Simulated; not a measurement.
**A series of single points on MoTe2**

System: MoTe2 (Cm, 9 atoms in the cell).
Method: DFT PBE, scalar-relativistic, plane waves, PAW, PAW set soft_1, no spin polarisation.

The 5 runs differ only in the geometry, by a shift of atoms along one path in a fixed cell. The shift s is measured from run 3: Te3 moves along the Cartesian direction (0.00, −1.00, 0.00), and Te5 and Te6 with it in fixed proportion. The structure derives from a Materials Project entry.

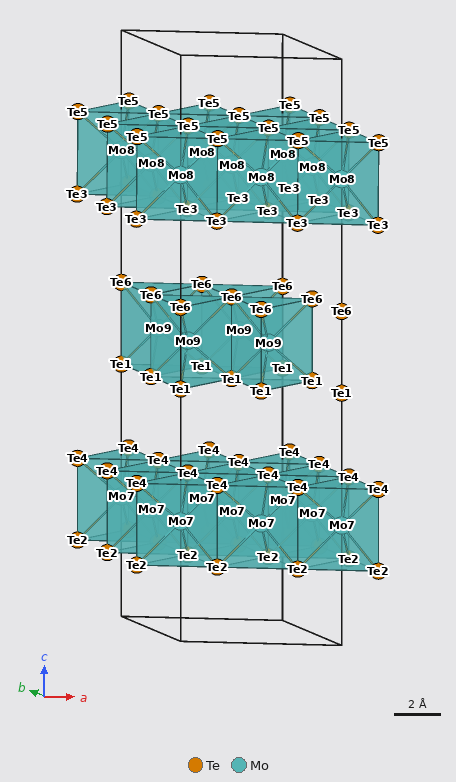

Figure 1. The structure of run 3 (polyhedral view of the 2 × 2 repeat of the cell, with the vacuum cut short, seen slightly off an axis; polyhedra are completed across the faces of the cell; atoms are numbered from 1 in the order of the input).

## Input of run 3
```yaml
crystal:
  lattice:
    - [3.556151616, 0.0, 0.0]
    - [-1.778075808, 3.0797176391, 0.0]
    - [0.0, 0.0, 32.152875949]
  atoms:
    - { symbol: Te, position: [-0.0003109589, -0.0006219177, 0.9437597132] }
    - { symbol: Te, position: [0.333334681, 0.6666693619, 0.7054970517] }
    - { symbol: Te, position: [0.315263495, 0.6305269899, 0.182047014] }
    - { symbol: Te, position: [0.3333328767, 0.6666657533, 0.817952986] }
    - { symbol: Te, position: [0.351306734, 0.702613468, 0.2945029483] }
    - { symbol: Te, position: [0.0003717448, 0.0007434897, 0.0562402868] }
    - { symbol: Mo, position: [2.954e-07, 5.909e-07, 0.7617063089] }
    - { symbol: Mo, position: [2.43074e-05, 4.86148e-05, 0.2382936911] }
    - { symbol: Mo, position: [0.3333549574, 0.6667099149, 0.0] }
basis:
  ecutwfc: 420
kpoints:
  mp_grid: { grid: [9, 9, 1] }
hamiltonian:
  xc: pbe
  pseudopotentials: { kind: paw, paw: { folder: soft_1 } }
scf:
  occupations: { method: gaussian, width: 0.05 }
output:
  forces: true
  stress: true
  eigenvalues: true
```

Command:
```bash
dft run input.yaml --threads 4 --pin off --max-ram 8192MiB --backend cpu --events-out ev --progress --plain --runs-dir out
```

Run 4 differs from it as follows:
```diff
-    - { symbol: Te, position: [-0.0003109589, -0.0006219177, 0.9437597132] }
-    - { symbol: Te, position: [0.333334681, 0.6666693619, 0.7054970517] }
-    - { symbol: Te, position: [0.315263495, 0.6305269899, 0.182047014] }
-    - { symbol: Te, position: [0.3333328767, 0.6666657533, 0.817952986] }
-    - { symbol: Te, position: [0.351306734, 0.702613468, 0.2945029483] }
-    - { symbol: Te, position: [0.0003717448, 0.0007434897, 0.0562402868] }
-    - { symbol: Mo, position: [2.954e-07, 5.909e-07, 0.7617063089] }
-    - { symbol: Mo, position: [2.43074e-05, 4.86148e-05, 0.2382936911] }
-    - { symbol: Mo, position: [0.3333549574, 0.6667099149, 0.0] }
+    - { symbol: Te, position: [-0.0006221971, -0.0012443942, 0.9437597132] }
+    - { symbol: Te, position: [0.3333360298, 0.6666720596, 0.7054970517] }
+    - { symbol: Te, position: [0.2971774213, 0.5943548426, 0.182047014] }
+    - { symbol: Te, position: [0.3333324196, 0.6666648391, 0.817952986] }
+    - { symbol: Te, position: [0.3692962833, 0.7385925665, 0.2945029483] }
+    - { symbol: Te, position: [0.0007438237, 0.0014876474, 0.0562402868] }
+    - { symbol: Mo, position: [5.911e-07, 1.1823e-06, 0.7617063089] }
+    - { symbol: Mo, position: [4.86366e-05, 9.72732e-05, 0.2382936911] }
+    - { symbol: Mo, position: [0.333376601, 0.666753202, 0.0] }
```

## Results, with one run withheld

```tsv
run	shift s of Te3 (Å)	free energy per atom, from the lowest run given (meV)	pressure (GPa)	gap on the mesh (eV)	force along the path (eV/Å)
1	−0.3340	24.98	0.32	1.02	2.683
2	−0.2226	0.00	0.08	1.04	1.350
3	0.0000	0.01	0.08	1.04	−1.352
4	0.1114	?	?	?	?
5	0.2227	66.51	0.71	0.97	−4.000
```

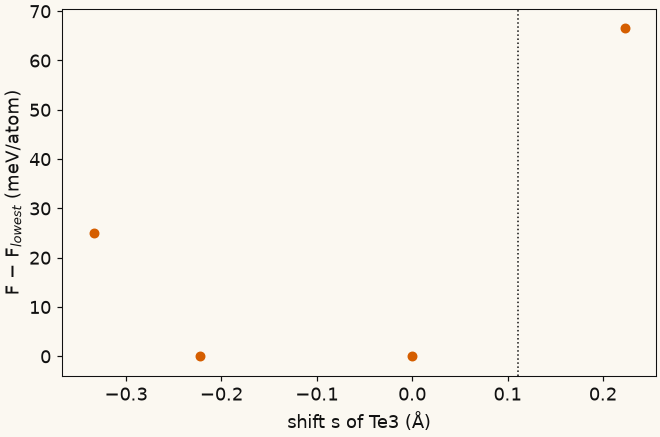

Figure 2. Free energy per atom of the runs given; the dotted line marks run 4.

Estimate the energy of run 4 from the others.

A quadratic polynomial in the coordinate, fitted to the 4 runs given, misses them by at most 0.01 meV per atom. With x = s + 0.0835, it reads F = −7.7851 + 37.254 x + 670.77 x² (meV per atom). At run 4 it gives 24.96 meV per atom, and the run itself gives 25.07. The slope of the fit gives a force −dF/ds of −2.688 eV/Å along the path (summed over the atoms that move), and the printed forces give −2.693 eV/Å. The fit has its minimum at s = −0.1113 Å. The gap on the mesh lies between 0.97 eV (run 5) and 1.04 eV (run 3); run 4 has 1.02 eV. These are gaps of this functional on this mesh, which can miss the band edges; they aren't the measured gap.

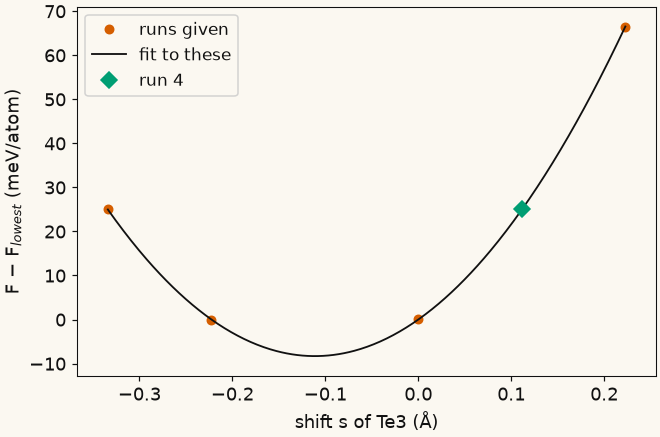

Figure 3. The fit and the withheld run.

## Output, shortened to warnings, some set-up lines, iterations and results (run 4)
```
Basis set: ecut = 420 eV, 6797 PW (Γ), exchange–correlation on 48×48×432 points (8 copies of the dense FFT grid, shifted against one another)
Symmetry: 2 space group operations
k-points: 25 of 81 (time reversal used)
Initial density: superposition of atomic densities (neutral atoms: chi_scale 0, normalization atom)
[...]
SCF iter   1: F=—  HF=-56752.537506 eV  |F-HF|=—  |Δ(HF+E_count)|=         —  Δρ=4.04e-2  dr2=7.91e0  ethr=3.10e-3  ⟨swp⟩=9.9  Hψ=9029  notcnv=0  defer=2
SCF iter   2: F=—  HF=-56751.219373 eV  |F-HF|=—  |Δ(HF+E_count)|=    1.32e0  Δρ=1.83e-2  dr2=4.83e0  ethr=3.10e-3  ⟨swp⟩=3.0  Hψ=3684  notcnv=0  defer=158
SCF iter   3: F=—  HF=-56750.743760 eV  |F-HF|=—  |Δ(HF+E_count)|=   4.76e-1  Δρ=1.24e-2  dr2=6.51e-1  ethr=3.10e-3  ⟨swp⟩=2.6  Hψ=2566  notcnv=0  defer=83
SCF iter   4: F=—  HF=-56750.599522 eV  |F-HF|=—  |Δ(HF+E_count)|=   1.44e-1  Δρ=3.20e-3  dr2=5.42e-2  ethr=4.71e-4  ⟨swp⟩=2.1  Hψ=2975  notcnv=0  defer=85
SCF iter   5: F=—  HF=-56750.593109 eV  |F-HF|=—  |Δ(HF+E_count)|=   6.41e-3  Δρ=1.25e-3  dr2=1.45e-2  ethr=3.93e-5  ⟨swp⟩=2.0  Hψ=2663  notcnv=0  defer=85
SCF iter   6: F=—  HF=-56750.592220 eV  |F-HF|=—  |Δ(HF+E_count)|=   8.90e-4  Δρ=6.28e-4  dr2=3.77e-3  ethr=1.05e-5  ⟨swp⟩=2.2  Hψ=2531  notcnv=0  defer=85
SCF iter   7: F=—  HF=-56750.592370 eV  |F-HF|=—  |Δ(HF+E_count)|=   1.51e-4  Δρ=1.97e-4  dr2=3.78e-4  ethr=2.73e-6  ⟨swp⟩=2.0  Hψ=2480  notcnv=0  defer=85
SCF iter   8: F=—  HF=-56750.592481 eV  |F-HF|=—  |Δ(HF+E_count)|=   1.11e-4  Δρ=8.99e-5  dr2=2.10e-4  ethr=2.74e-7  ⟨swp⟩=2.1  Hψ=2499  notcnv=0  defer=85
SCF iter   9: F=—  HF=-56750.592480 eV  |F-HF|=—  |Δ(HF+E_count)|=   1.19e-6  Δρ=4.22e-5  dr2=1.43e-5  ethr=1.52e-7  ⟨swp⟩=2.0  Hψ=2303  notcnv=0  defer=85
SCF iter  10: F=—  HF=-56750.592680 eV  |F-HF|=—  |Δ(HF+E_count)|=   2.00e-4  Δρ=2.20e-5  dr2=5.51e-6  ethr=1.04e-8  ⟨swp⟩=2.2  Hψ=2639  notcnv=0  defer=85
SCF iter  11: F=—  HF=-56750.592680 eV  |F-HF|=—  |Δ(HF+E_count)|=   9.16e-8  Δρ=1.33e-5  dr2=2.18e-6  ethr=4.00e-9  ⟨swp⟩=2.2  Hψ=2484  notcnv=0  defer=85
SCF iter  12: F=—  HF=-56750.592680 eV  |F-HF|=—  |Δ(HF+E_count)|=   5.61e-8  Δρ=3.69e-6  dr2=1.36e-7  ethr=1.58e-9  ⟨swp⟩=2.1  Hψ=2361  notcnv=0  defer=85
SCF iter  13: F=-56750.592680 eV  HF=-56750.592680 eV  |F-HF|=3.20e-8  |Δ(HF+E_count)|=   4.69e-8  Δρ=2.03e-6  dr2=5.17e-8  ethr=7.25e-11  ⟨swp⟩=13.2  Hψ=8054  notcnv=0
SCF 1 converged in 13 iterations: F = -56750.592680 eV  dr2 = 5.17e-8
SCF converged after 13 iterations
Free energy (F): -56750.592680 eV
Harris-Foulkes:  -56750.592680 eV  (|F-HF|=3.20e-8)
Internal energy: -56750.592680 eV  (E = F + TS)
E sigma→0 (E₀):  -56750.592680 eV
Fermi energy:    6.637159 eV
--- Per-component energies (eV) ---
  E_band       = -2569.655574
  E_kinetic    = 2299.346923
  E_local      = -94212.015186  (includes V_loc(G=0)·N_el)
  E_nonlocal   = 847.324863
  E_hartree    = 46313.128081
  E_xc         = -1261.117420
  E_vxc        = -1267.780530  (∫ρ·V_xc dr)
  E_paw        = -37668.201133  (= ΣΔE_a)
  E_vpaw       = -2862.802158  (= ΣTr[D̂ρ^β])
  E_aug_tail   = 0.000677  (compensation charges beyond the density's cutoff)
  E_ewald      = 26930.940516
  E_smearing   = -0.000000  (= −TS)
  E_closure    = -0.000000  (closes the sum)
  Σ components = -56750.592680   (vs F -56750.592680, Δ=0.00e0)
--- Forces (eV/Å), atoms counted from 1 ---
  atom   1  Te     0.00000000     0.02524382    -0.00002600
  atom   2  Te     0.00000000    -0.00007615     0.00003278
  atom   3  Te     0.00000000     1.59409741    -0.44324813
  atom   4  Te     0.00000000     0.00000236    -0.00000256
  atom   5  Te     0.00000000    -1.10354035     0.32515539
  atom   6  Te     0.00000000    -0.03013579    -0.00076506
  atom   7  Mo     0.00000000    -0.00001798    -0.00007225
  atom   8  Mo     0.00000000    -0.48444785     0.11913570
  atom   9  Mo     0.00000000    -0.00112726    -0.00024480
  max |Σ_I F_I| component: 3.49e-5 eV/Å
--- Stress (GPa, compression-positive) ---
        0.157502       0.000000       0.000000
        0.000000       0.160471      -2.243003
        0.000000      -2.243003       0.634889
  P = ⅓ Tr σ = 0.3176 GPa (3.176 kbar)
```

Cost: 5 timed runs behind this (PBE single point; inputs of 9 atoms) needed 36 to 40 s of wall time each (median 38 s), on 4 threads of Arm Neoverse N1. The hosts were shared with other jobs. The program was a development build.
